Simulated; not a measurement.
Run report: GaP, geometry relaxation (part 1 of 3)

The run: geometry relaxation of GaP (slab, 24 atoms in the cell). Method and program: DFT PBEsol, scalar-relativistic, plane waves, PAW, no spin polarisation.

The structure derives from a Materials Project entry. It belongs to a series of runs on one base structure; here: (1 1 1) slab, atoms relaxed. Figures and captions count atoms from 1; the log counts them from 0 in places.

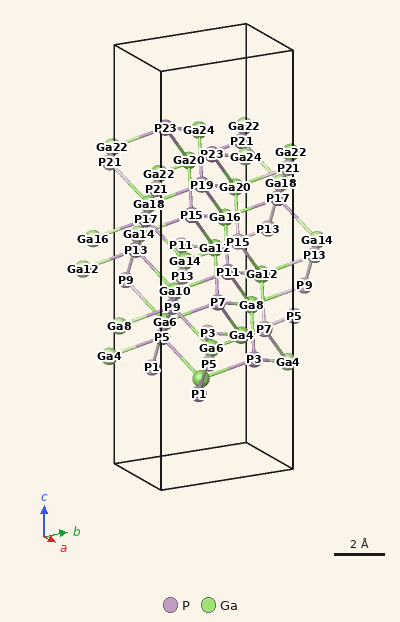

Figure 1. The input geometry (ball-and-stick view of the cell of the calculation, with the vacuum cut short, seen slightly off an axis; neighbours outside the cell are drawn fainter; atoms are numbered from 1 in the order of the input). An atom can appear more than once, as a periodic image.

**Results in brief**

```csv
quantity,value
outcome,converged
electrons treated,216
free energy,−53801.5718 eV
"work function, top face",4.34 eV
"work function, bottom face",5.00 eV
Fermi energy,0.710 eV
gap on the k-point mesh,none (metallic)
final volume,1109.74 Å³
work function (upper face),4.34 eV
largest force (length of the vector) at the end,0.008 eV/Å
hardware,"2 threads of Intel Xeon (Granite Rapids), 192 GiB of memory available, shared host"
wall time,13 min (CPU time 26 min)
peak memory,2.5 GiB
```

Warnings of the run: the exchange-correlation potential is rough where the density is thin.

**Input file**
```yaml
crystal:
  lattice:
    - [6.6385697798, 0.0, 0.0]
    - [-3.3192848899, 6.6027278452, 0.0]
    - [0.0, 0.0, 25.3177248937]
  atoms:
    - { symbol: P, position: [0.8378852142, 0.3424370951, 0.2962351488] }
    - { symbol: Ga, position: [0.562301681, 0.4579366954, 0.3053709994] }
    - { symbol: P, position: [0.7334917523, 0.8003168379, 0.3324527716] }
    - { symbol: Ga, position: [0.1245748858, 0.9158164382, 0.3415886223] }
    - { symbol: P, position: [0.2957649571, 0.2581965808, 0.3686703945] }
    - { symbol: Ga, position: [0.0201814238, 0.373696181, 0.3778062452] }
    - { symbol: P, position: [0.1913714951, 0.7160763236, 0.4048880174] }
    - { symbol: Ga, position: [0.5824546286, 0.8315759238, 0.4140238681] }
    - { symbol: P, position: [0.7536446999, 0.1739560664, 0.4411056403] }
    - { symbol: Ga, position: [0.4780611667, 0.2894556667, 0.450241491] }
    - { symbol: P, position: [0.649251238, 0.6318358093, 0.4773232632] }
    - { symbol: Ga, position: [0.0403343714, 0.7473354095, 0.4864591139] }
    - { symbol: P, position: [0.2115244427, 0.0897155521, 0.5135408861] }
    - { symbol: Ga, position: [0.9359409095, 0.2052151523, 0.5226767368] }
    - { symbol: P, position: [0.1071309808, 0.5475952949, 0.549758509] }
    - { symbol: Ga, position: [0.4982141142, 0.6630948952, 0.5588943597] }
    - { symbol: P, position: [0.6694041855, 0.0054750377, 0.5859761319] }
    - { symbol: Ga, position: [0.3938206523, 0.120974638, 0.5951119826] }
    - { symbol: P, position: [0.5650107236, 0.4633547806, 0.6221937548] }
    - { symbol: Ga, position: [0.9560938571, 0.5788543808, 0.6313296055] }
    - { symbol: P, position: [0.1272839284, 0.9212345234, 0.6584113777] }
    - { symbol: Ga, position: [0.8517003952, 0.0367341236, 0.6675472284] }
    - { symbol: P, position: [0.0228904664, 0.3791142662, 0.6946290006] }
    - { symbol: Ga, position: [0.4139735999, 0.4946138665, 0.7037648512] }
basis:
  ecutwfc: 420
kpoints:
  mp_grid: { grid: [5, 4, 1] }
hamiltonian:
  xc: pbesol
scf:
  occupations: { method: gaussian, width: 0.05 }
output:
  forces: true
  eigenvalues: true
  write_density: true
  write_potential: true
  elf: true
  volumetric_format: npy
relax:
  adjacent_minimum: "off"
  f_tol: 0.02
  max_steps: 60
efield:
  axis: 3
  dipole_correction: true
  ramp_width: 0.04
```

Launched with:
```bash
dft run input.yaml --threads 2 --pin off --max-ram 5120MiB --backend cpu --events-out ev --progress --plain --runs-dir out
```

**Output**
```
Engine: dft, x86_64-unknown-linux-gnu
Pseudopotentials: kind: paw
Pseudopotential: P, paw, valence charge 5, recommended cutoff 420 eV (normal), P.paw
Pseudopotential: Ga, paw, valence charge 13, recommended cutoff 420 eV (normal), Ga.paw
Functional definition: PBEsol
  exchange = pbesol_x
  correlation = pbesol_c
Crystal: 24 atoms, lattice volume = 1109.743 Å³
Basis set: ecut = 420 eV, 21657 PW (Γ), exchange–correlation on 90×100×360 points (8 copies of the dense FFT grid, shifted against one another)
Bands: 132, of which v1, the nominal top of the filled ones, is band 108 counted from 1 (107 counted from 0)
Symmetry: 1 space group operations
Space group: P1 (ITA 1), of the structure as read, at distance tolerance 1.0e-4 Å
k-points: 11 of 20 (time reversal used)
Non-local potential: P, projectors of the file, l = 0: 2, l = 1: 2, l = 2: 2
Non-local potential: Ga, projectors of the file, l = 0: 2, l = 1: 2, l = 2: 3, l = 3: 1
PAW form: soft (Blöchl's): semilocal exchange-correlation on the pseudo side does not see the compensation charge
PAW frozen core: P, regenerated for the run's functional, and the local potential with it (the file was generated under x = pbe(κ = 0.804, μ = 0.2195149727645171), c = pbe(β = 0.06672455060314922))
PAW frozen core: Ga, regenerated for the run's functional, and the local potential with it (the file was generated under x = pbe(κ = 0.804, μ = 0.2195149727645171), c = pbe(β = 0.06672455060314922))
PAW one-centre angular grid: P, 110 points (default); XC on 64 Gauss nodes
PAW one-centre angular grid: Ga, 590 points (default); XC on 64 Gauss nodes
Initial density: superposition of atomic densities (neutral atoms: chi_scale 0, normalization atom), corrected by the library's trained network
Initial wavefunctions: pseudopotential atomic-orbital guess
Functional: x = pbesol(κ = 0.804, μ = 0.12345679012345678), c = pbesol(β = 0.046)
SCF iter   1: F=—  HF=-53799.359677 eV  |F-HF|=—  |Δ(HF+E_count)|=         —  Δρ=3.55e-3  dr2=1.41e0  ethr=1.77e-3  p=0.021 e·Å  D=3.49e-3 V/Å  ΔV_dip=-0.09 eV  dr2_dipole=8.67e-1  V_vac-E_F(+/−)=4.85/4.94 eV  ⟨swp⟩=9.0  Hψ=7238  notcnv=0  defer=85
efield: sawtooth ramp at fractional position 0.9800 (placed from the atoms, in the widest stretch of the axis that holds none; the zero of the levels goes with the place), width 0.0400; the density the first Hamiltonian is built on has a dipole p = 0.021 e·Å; the dipole correction subtracts the counter field D = 3.49e-3 V/Å, which shifts the + side's vacuum level by -0.09 eV against the − side's; the planar-averaged density in the ramp window peaks in size at 1.3e-5 e/Å³
preconditioner: auto → LDOS  [metal: Δε(μ)=0.034 eV  Ē_g=13.350 eV  σ=0.050 eV  W_gap=0.34  n_scr=170 (ndim 8)  ℏωp=16.4 eV  f_vac=0.506  D(μ)=12.79/eV (n_scr^D=56)  β→1.0]
SCF iter   2: F=—  HF=-53799.299690 eV  |F-HF|=—  |Δ(HF+E_count)|=   6.00e-2  Δρ=1.71e-3  dr2=2.34e-1  ethr=6.52e-4  p=-0.037 e·Å  D=-6.06e-3 V/Å  ΔV_dip=0.15 eV  dr2_dipole=1.20e-1  V_vac-E_F(+/−)=4.97/4.82 eV  ⟨swp⟩=2.0  Hψ=1735  notcnv=0  defer=194
SCF iter   3: F=—  HF=-53799.288675 eV  |F-HF|=—  |Δ(HF+E_count)|=   1.10e-2  Δρ=5.03e-4  dr2=7.10e-3  ethr=1.09e-4  p=-0.031 e·Å  D=-5.04e-3 V/Å  ΔV_dip=0.13 eV  dr2_dipole=3.04e-4  V_vac-E_F(+/−)=4.96/4.83 eV  ⟨swp⟩=2.0  Hψ=1707  notcnv=0  defer=194
SCF iter   4: F=—  HF=-53799.288048 eV  |F-HF|=—  |Δ(HF+E_count)|=   6.27e-4  Δρ=3.19e-4  dr2=4.00e-3  ethr=3.29e-6  p=-0.032 e·Å  D=-5.21e-3 V/Å  ΔV_dip=0.13 eV  dr2_dipole=8.75e-5  V_vac-E_F(+/−)=4.97/4.83 eV  ⟨swp⟩=2.0  Hψ=2482  notcnv=0  defer=194
SCF iter   5: F=—  HF=-53799.287704 eV  |F-HF|=—  |Δ(HF+E_count)|=   3.44e-4  Δρ=2.09e-4  dr2=1.77e-3  ethr=1.85e-6  p=-0.033 e·Å  D=-5.40e-3 V/Å  ΔV_dip=0.14 eV  dr2_dipole=3.60e-5  V_vac-E_F(+/−)=4.97/4.83 eV  ⟨swp⟩=2.0  Hψ=2373  notcnv=0  defer=194
SCF iter   6: F=—  HF=-53799.287571 eV  |F-HF|=—  |Δ(HF+E_count)|=   1.33e-4  Δρ=1.34e-4  dr2=8.61e-4  ethr=8.19e-7  p=-0.034 e·Å  D=-5.54e-3 V/Å  ΔV_dip=0.14 eV  dr2_dipole=6.25e-5  V_vac-E_F(+/−)=4.97/4.83 eV  ⟨swp⟩=3.0  Hψ=2423  notcnv=0  defer=194
SCF iter   7: F=—  HF=-53799.287472 eV  |F-HF|=—  |Δ(HF+E_count)|=   9.87e-5  Δρ=8.26e-5  dr2=2.94e-4  ethr=3.99e-7  p=-0.034 e·Å  D=-5.62e-3 V/Å  ΔV_dip=0.14 eV  dr2_dipole=2.76e-5  V_vac-E_F(+/−)=4.97/4.83 eV  ⟨swp⟩=2.0  Hψ=1561  notcnv=0  defer=194
SCF iter   8: F=—  HF=-53799.287434 eV  |F-HF|=—  |Δ(HF+E_count)|=   3.80e-5  Δρ=3.98e-5  dr2=6.33e-5  ethr=1.36e-7  p=-0.035 e·Å  D=-5.68e-3 V/Å  ΔV_dip=0.14 eV  dr2_dipole=5.22e-6  V_vac-E_F(+/−)=4.97/4.83 eV  ⟨swp⟩=2.0  Hψ=1639  notcnv=0  defer=194
SCF iter   9: F=—  HF=-53799.287432 eV  |F-HF|=—  |Δ(HF+E_count)|=   2.01e-6  Δρ=2.69e-5  dr2=3.68e-5  ethr=2.93e-8  p=-0.035 e·Å  D=-5.70e-3 V/Å  ΔV_dip=0.14 eV  dr2_dipole=1.24e-5  V_vac-E_F(+/−)=4.97/4.83 eV  ⟨swp⟩=2.2  Hψ=1886  notcnv=0  defer=194
SCF iter  10: F=—  HF=-53799.287431 eV  |F-HF|=—  |Δ(HF+E_count)|=   1.36e-6  Δρ=1.78e-5  dr2=1.12e-5  ethr=1.70e-8  p=-0.035 e·Å  D=-5.71e-3 V/Å  ΔV_dip=0.14 eV  dr2_dipole=9.88e-7  V_vac-E_F(+/−)=4.97/4.83 eV  ⟨swp⟩=2.4  Hψ=1803  notcnv=0  defer=194
SCF iter  11: F=-53799.287425 eV  HF=-53799.287430 eV  |F-HF|=5.08e-6  |Δ(HF+E_count)|=   5.06e-7  Δρ=1.15e-5  dr2=4.67e-6  ethr=4.63e-9  p=-0.035 e·Å  D=-5.73e-3 V/Å  ΔV_dip=0.15 eV  dr2_dipole=1.11e-6  V_vac-E_F(+/−)=4.97/4.83 eV  ⟨swp⟩=22.5  Hψ=17211  notcnv=0
SCF 1 converged in 11 iterations: F = -53799.287425 eV  dr2 = 4.67e-6
  greatest PAW one-centre occupation: 0.995 electrons in one spin orbital (limit 2), on the Ga atom at site 23 (counted from 0), in its partial waves of l = 2
relax step   1: F+E_penalty+E_count = -53799.28742506 eV  Δ(F+E_penalty+E_count) = +0.000e0 eV  max|allowed force component| = 1.466e0 eV/Å  Δτ_max = 0.0000 Å  (11 SCF iters, dr2 threshold 1.00e-5 eV, accepted)
Initial density: handed on by an earlier stage of this run
Initial wavefunctions: those handed on with the density
iter 1 solved again at ethr=5.24e-4 eV; its pass at ethr=3.10e-3 eV (dr2=1.13e0 eV) is discarded
SCF iter   1: F=—  HF=-53800.359504 eV  |F-HF|=—  |Δ(HF+E_count)|=         —  Δρ=4.72e-3  dr2=1.13e0  ethr=5.24e-4  p=-0.035 e·Å  D=-5.73e-3 V/Å  ΔV_dip=0.15 eV  dr2_dipole=6.54e-1  V_vac-E_F(+/−)=4.94/4.79 eV  ⟨swp⟩=1.5  Hψ=5098  notcnv=0  defer=176
efield: sawtooth ramp at fractional position 0.9800 (handed on by an earlier solve), width 0.0400; the density the first Hamiltonian is built on has a dipole p = -0.035 e·Å; the dipole correction subtracts the counter field D = -5.73e-3 V/Å, which shifts the + side's vacuum level by +0.15 eV against the − side's; the planar-averaged density in the ramp window peaks in size at 8.0e-6 e/Å³
preconditioner: auto → LDOS  [insulator: Δε(μ)=0.057 eV  Ē_g=13.396 eV  σ=0.050 eV  W_gap=0.58  n_scr=170 (ndim 8)  ℏωp=16.4 eV  f_vac=0.508  D(μ)=6.09/eV (n_scr^D=14)  ε∞_Penn≈2.5  β→1.0]
SCF iter   2: F=—  HF=-53800.365129 eV  |F-HF|=—  |Δ(HF+E_count)|=   5.62e-3  Δρ=4.10e-3  dr2=2.85e0  ethr=5.23e-4  p=0.027 e·Å  D=4.39e-3 V/Å  ΔV_dip=-0.11 eV  dr2_dipole=1.77e0  V_vac-E_F(+/−)=4.85/4.96 eV  ⟨swp⟩=2.4  Hψ=1751  notcnv=0  defer=176  recentre
SCF iter   3: F=—  HF=-53800.318414 eV  |F-HF|=—  |Δ(HF+E_count)|=   4.67e-2  Δρ=2.07e-3  dr2=4.19e-1  ethr=5.23e-4  p=-0.016 e·Å  D=-2.57e-3 V/Å  ΔV_dip=0.06 eV  dr2_dipole=2.65e-1  V_vac-E_F(+/−)=4.93/4.86 eV  ⟨swp⟩=2.0  Hψ=1545  notcnv=0  defer=182
SCF iter   4: F=—  HF=-53800.310250 eV  |F-HF|=—  |Δ(HF+E_count)|=   8.16e-3  Δρ=2.61e-4  dr2=2.86e-3  ethr=1.94e-4  p=0.003 e·Å  D=5.17e-4 V/Å  ΔV_dip=-0.01 eV  dr2_dipole=2.01e-5  V_vac-E_F(+/−)=4.90/4.92 eV  ⟨swp⟩=2.4  Hψ=1383  notcnv=0  defer=193
SCF iter   5: F=—  HF=-53800.309655 eV  |F-HF|=—  |Δ(HF+E_count)|=   5.95e-4  Δρ=1.87e-4  dr2=1.82e-3  ethr=1.32e-6  p=0.002 e·Å  D=3.16e-4 V/Å  ΔV_dip=-0.01 eV  dr2_dipole=1.82e-4  V_vac-E_F(+/−)=4.91/4.91 eV  ⟨swp⟩=2.0  Hψ=1944  notcnv=0  defer=191
SCF iter   6: F=—  HF=-53800.309548 eV  |F-HF|=—  |Δ(HF+E_count)|=   1.08e-4  Δρ=1.51e-4  dr2=9.78e-4  ethr=8.43e-7  p=0.002 e·Å  D=2.58e-4 V/Å  ΔV_dip=-0.01 eV  dr2_dipole=8.48e-5  V_vac-E_F(+/−)=4.91/4.91 eV  ⟨swp⟩=2.1  Hψ=2466  notcnv=0  defer=191
SCF iter   7: F=—  HF=-53800.309456 eV  |F-HF|=—  |Δ(HF+E_count)|=   9.21e-5  Δρ=1.23e-4  dr2=1.08e-3  ethr=4.53e-7  p=0.001 e·Å  D=2.04e-4 V/Å  ΔV_dip=-0.01 eV  dr2_dipole=4.97e-4  V_vac-E_F(+/−)=4.91/4.91 eV  ⟨swp⟩=2.1  Hψ=2448  notcnv=0  defer=191
SCF iter   8: F=—  HF=-53800.309382 eV  |F-HF|=—  |Δ(HF+E_count)|=   7.36e-5  Δρ=6.89e-5  dr2=4.29e-4  ethr=4.53e-7  p=0.001 e·Å  D=2.11e-4 V/Å  ΔV_dip=-0.01 eV  dr2_dipole=2.62e-4  V_vac-E_F(+/−)=4.91/4.91 eV  ⟨swp⟩=2.0  Hψ=2349  notcnv=0  defer=191
SCF iter   9: F=-53800.309313 eV  HF=-53800.309364 eV  |F-HF|=5.16e-5  |Δ(HF+E_count)|=   1.76e-5  Δρ=3.54e-5  dr2=5.42e-5  ethr=4.63e-8  p=0.002 e·Å  D=3.11e-4 V/Å  ΔV_dip=-0.01 eV  dr2_dipole=7.25e-6  V_vac-E_F(+/−)=4.91/4.91 eV  ⟨swp⟩=22.4  Hψ=17652  notcnv=0
SCF 2 converged in 9 iterations: F = -53800.309313 eV  dr2 = 5.42e-5
  Residual-converged pass: ⟨swp⟩=1.0  Hψ=1496  notcnv=0  max |occ|·‖R‖ = 7.1e-9 eV (tolerance 1.0e-8 eV)  dr2=5.42e-5  dr2_onsite=6.84e-7  max |Δocc| = 7.3e-11
relax step   2: F+E_penalty+E_count = -53800.30931274 eV  Δ(F+E_penalty+E_count) = -1.022e0 eV  max|allowed force component| = 1.162e0 eV/Å  Δτ_max = 0.1948 Å  (9 SCF iters, dr2 threshold 1.00e-4 eV, accepted)
[... from here on the SCF iterations and repeated set-up lines of each step are left out, up to the last step ...]
SCF 3 converged in 9 iterations: F = -53801.065588 eV  dr2 = 7.65e-5
relax step   3: F+E_penalty+E_count = -53801.06558831 eV  Δ(F+E_penalty+E_count) = -7.563e-1 eV  max|allowed force component| = 5.668e-1 eV/Å  Δτ_max = 0.1949 Å  (9 SCF iters, dr2 threshold 8.44e-5 eV, accepted)
SCF 4 converged in 10 iterations: F = -53801.444503 eV  dr2 = 6.08e-5
relax step   4: F+E_penalty+E_count = -53801.44450279 eV  Δ(F+E_penalty+E_count) = -3.789e-1 eV  max|allowed force component| = 2.586e-1 eV/Å  Δτ_max = 0.1950 Å  (10 SCF iters, dr2 threshold 7.64e-5 eV, accepted)
SCF 5 converged in 10 iterations: F = -53801.521046 eV  dr2 = 2.35e-6
relax step   5: F+E_penalty+E_count = -53801.52104589 eV  Δ(F+E_penalty+E_count) = -7.654e-2 eV  max|allowed force component| = 1.470e-1 eV/Å  Δτ_max = 0.1874 Å  (10 SCF iters, dr2 threshold 1.39e-5 eV, accepted)
SCF 6 converged in 10 iterations: F = -53801.547905 eV  dr2 = 2.04e-6
relax step   6: F+E_penalty+E_count = -53801.54790466 eV  Δ(F+E_penalty+E_count) = -2.686e-2 eV  max|allowed force component| = 1.550e-1 eV/Å  Δτ_max = 0.1673 Å  (10 SCF iters, dr2 threshold 4.50e-6 eV, accepted)
SCF 7 converged in 8 iterations: F = -53801.566190 eV  dr2 = 2.25e-6
relax step   7: F+E_penalty+E_count = -53801.56619047 eV  Δ(F+E_penalty+E_count) = -1.829e-2 eV  max|allowed force component| = 4.674e-2 eV/Å  Δτ_max = 0.0810 Å  (8 SCF iters, dr2 threshold 7.76e-6 eV, accepted)
SCF 8 converged in 9 iterations: F = -53801.569825 eV  dr2 = 3.16e-8
relax step   8: F+E_penalty+E_count = -53801.56982484 eV  Δ(F+E_penalty+E_count) = -3.634e-3 eV  max|allowed force component| = 2.762e-2 eV/Å  Δτ_max = 0.0244 Å  (9 SCF iters, accepted)
SCF 9 converged in 8 iterations: F = -53801.570703 eV  dr2 = 9.18e-8
relax step   9: F+E_penalty+E_count = -53801.57070256 eV  Δ(F+E_penalty+E_count) = -8.777e-4 eV  max|allowed force component| = 2.051e-2 eV/Å  Δτ_max = 0.0169 Å  (8 SCF iters, accepted)
SCF 10 converged in 10 iterations: F = -53801.571241 eV  dr2 = 8.52e-8
relax step  10: F+E_penalty+E_count = -53801.57124132 eV  Δ(F+E_penalty+E_count) = -5.388e-4 eV  max|allowed force component| = 1.778e-2 eV/Å  Δτ_max = 0.0229 Å  (10 SCF iters, accepted)
SCF 11 converged in 10 iterations: F = -53801.571612 eV  dr2 = 8.34e-8
relax step  11: F+E_penalty+E_count = -53801.57161249 eV  Δ(F+E_penalty+E_count) = -3.712e-4 eV  max|allowed force component| = 1.442e-2 eV/Å  Δτ_max = 0.0254 Å  (10 SCF iters, accepted)
SCF iter   1: F=—  HF=-53801.572523 eV  |F-HF|=—  |Δ(HF+E_count)|=         —  Δρ=4.37e-4  dr2=2.46e-2  ethr=1.27e-4  p=0.165 e·Å  D=2.69e-2 V/Å  ΔV_dip=-0.68 eV  dr2_dipole=1.46e-2  V_vac-E_F(+/−)=4.33/5.01 eV  ⟨swp⟩=2.1  Hψ=1837  notcnv=0  defer=195
efield: sawtooth ramp at fractional position 0.9800 (handed on by an earlier solve), width 0.0400; the density the first Hamiltonian is built on has a dipole p = 0.165 e·Å; the dipole correction subtracts the counter field D = 2.69e-2 V/Å, which shifts the + side's vacuum level by -0.68 eV against the − side's; the planar-averaged density in the ramp window peaks in size at 4.7e-6 e/Å³
preconditioner: auto → LDOS  [metal: Δε(μ)=0.043 eV  Ē_g=13.448 eV  σ=0.050 eV  W_gap=0.42  n_scr=170 (ndim 8)  ℏωp=16.4 eV  f_vac=0.520  D(μ)=7.89/eV (n_scr^D=30)  β→1.0]
SCF iter   2: F=—  HF=-53801.572017 eV  |F-HF|=—  |Δ(HF+E_count)|=   5.06e-4  Δρ=9.40e-5  dr2=8.11e-4  ethr=1.14e-5  p=0.159 e·Å  D=2.59e-2 V/Å  ΔV_dip=-0.66 eV  dr2_dipole=2.54e-4  V_vac-E_F(+/−)=4.34/5.00 eV  ⟨swp⟩=1.4  Hψ=1676  notcnv=0  defer=195
SCF iter   3: F=—  HF=-53801.571978 eV  |F-HF|=—  |Δ(HF+E_count)|=   3.88e-5  Δρ=8.14e-5  dr2=5.29e-4  ethr=3.75e-7  p=0.160 e·Å  D=2.60e-2 V/Å  ΔV_dip=-0.66 eV  dr2_dipole=1.75e-4  V_vac-E_F(+/−)=4.34/5.00 eV  ⟨swp⟩=3.0  Hψ=2667  notcnv=0  defer=195
SCF iter   4: F=—  HF=-53801.571931 eV  |F-HF|=—  |Δ(HF+E_count)|=   4.73e-5  Δρ=4.03e-5  dr2=1.40e-4  ethr=2.45e-7  p=0.160 e·Å  D=2.60e-2 V/Å  ΔV_dip=-0.66 eV  dr2_dipole=6.86e-5  V_vac-E_F(+/−)=4.34/5.00 eV  ⟨swp⟩=2.0  Hψ=1597  notcnv=0  defer=195
SCF iter   5: F=—  HF=-53801.571931 eV  |F-HF|=—  |Δ(HF+E_count)|=   2.74e-7  Δρ=2.19e-5  dr2=2.51e-5  ethr=6.46e-8  p=0.160 e·Å  D=2.60e-2 V/Å  ΔV_dip=-0.66 eV  dr2_dipole=6.66e-6  V_vac-E_F(+/−)=4.34/5.00 eV  ⟨swp⟩=1.2  Hψ=1259  notcnv=0  defer=195
SCF iter   6: F=—  HF=-53801.571823 eV  |F-HF|=—  |Δ(HF+E_count)|=   1.08e-4  Δρ=1.12e-5  dr2=4.36e-6  ethr=1.16e-8  p=0.160 e·Å  D=2.60e-2 V/Å  ΔV_dip=-0.66 eV  dr2_dipole=2.20e-7  V_vac-E_F(+/−)=4.34/5.00 eV  ⟨swp⟩=2.0  Hψ=2240  notcnv=0  defer=195
SCF iter   7: F=—  HF=-53801.571822 eV  |F-HF|=—  |Δ(HF+E_count)|=   4.44e-7  Δρ=6.52e-6  dr2=1.53e-6  ethr=2.02e-9  p=0.160 e·Å  D=2.60e-2 V/Å  ΔV_dip=-0.66 eV  dr2_dipole=3.82e-10  V_vac-E_F(+/−)=4.34/5.00 eV  ⟨swp⟩=2.0  Hψ=2452  notcnv=0  defer=195
SCF iter   8: F=—  HF=-53801.571822 eV  |F-HF|=—  |Δ(HF+E_count)|=   8.20e-8  Δρ=4.23e-6  dr2=5.92e-7  ethr=7.07e-10  p=0.160 e·Å  D=2.60e-2 V/Å  ΔV_dip=-0.66 eV  dr2_dipole=1.15e-9  V_vac-E_F(+/−)=4.34/5.00 eV  ⟨swp⟩=2.0  Hψ=2456  notcnv=0  defer=195
SCF iter   9: F=—  HF=-53801.571822 eV  |F-HF|=—  |Δ(HF+E_count)|=   5.71e-8  Δρ=2.63e-6  dr2=2.28e-7  ethr=2.74e-10  p=0.160 e·Å  D=2.60e-2 V/Å  ΔV_dip=-0.66 eV  dr2_dipole=9.49e-9  V_vac-E_F(+/−)=4.34/5.00 eV  ⟨swp⟩=2.0  Hψ=2457  notcnv=0  defer=195
SCF iter  10: F=-53801.571822 eV  HF=-53801.571822 eV  |F-HF|=1.27e-9  |Δ(HF+E_count)|=  9.68e-10  Δρ=1.34e-6  dr2=5.00e-8  ethr=4.63e-11  p=0.160 e·Å  D=2.60e-2 V/Å  ΔV_dip=-0.66 eV  dr2_dipole=9.30e-10  V_vac-E_F(+/−)=4.34/5.00 eV  ⟨swp⟩=18.2  Hψ=13153  notcnv=0
SCF 12 converged in 10 iterations: F = -53801.571822 eV  dr2 = 5.00e-8
relax step  12: F+E_penalty+E_count = -53801.57182203 eV  Δ(F+E_penalty+E_count) = -2.095e-4 eV  max|allowed force component| = 7.021e-3 eV/Å  Δτ_max = 0.0207 Å  (10 SCF iters, accepted)
```
